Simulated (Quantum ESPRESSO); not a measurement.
# Infrared spectrum of LiHF₂ from first principles

LiHF₂ in the monoclinic space group C2/m, a = 5.134 Å, b = 2.990 Å, c = 4.769 Å and β = 114.1°. Zone-centre modes computed with PBEsol in Quantum ESPRESSO (a plane-wave cutoff of 1143 eV and 8 × 8 × 6 k-points), at the computed lattice constants. Each line is drawn with a width of 12 cm⁻¹, chosen for the plot; the lines are those of transverse modes, and the longitudinal ones of polar modes lie higher.

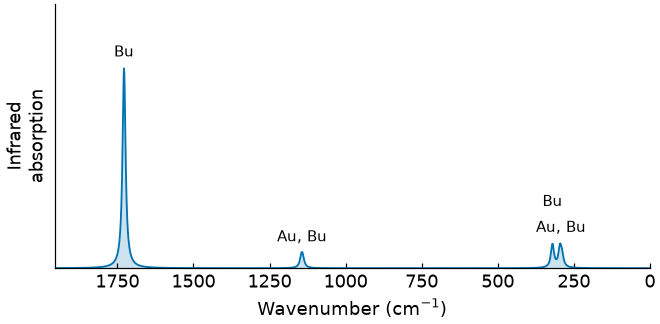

Of the 12 modes at the zone centre three are acoustic. The other 9 lie at nine frequencies. In the infrared spectrum the Bu mode at 1728.2 cm⁻¹ stands out.

| frequency (cm⁻¹) | modes | symmetry | infrared (strongest = 100) |
| --- | --- | --- | --- |
| 160.0 | 1 | Ag | 0 |
| 161.1 | 1 | Bg | 0 |
| 288.9 | 1 | Au | 5.0 |
| 295.5 | 1 | Bu | 9.4 |
| 320.2 | 1 | Bu | 12 |
| 676.2 | 1 | Ag | 0 |
| 1141.0 | 1 | Au | 4.5 |
| 1145.5 | 1 | Bu | 4.7 |
| 1728.2 | 1 | Bu | 100 |

The structure is taken as given: this run doesn't tell whether it is the form that the compound takes at room conditions.

Measured cost of this study's runs, whether or not they are used above (PBEsol, LiHF2, 4 atoms, k-mesh 8×8×6, cutoff 84 Ry), on shared hosts:

| program | run | hardware | wall time |
| --- | --- | --- | --- |
| Quantum ESPRESSO's pw.x | SCF | 4 MPI ranks of Arm Neoverse V2 | 15 s |
| Quantum ESPRESSO's ph.x | phonons by linear response | 4 MPI ranks of Arm Neoverse V2 | 8 min |
| Quantum ESPRESSO's dynmat.x | zone-centre modes, IR and Raman | 1 thread of Arm Neoverse V2 | 0.47 s |

Each time is that of one step. Some steps read the files of earlier runs, which need not all be listed here.

[This study's Quantum ESPRESSO runs used version 7.5.]
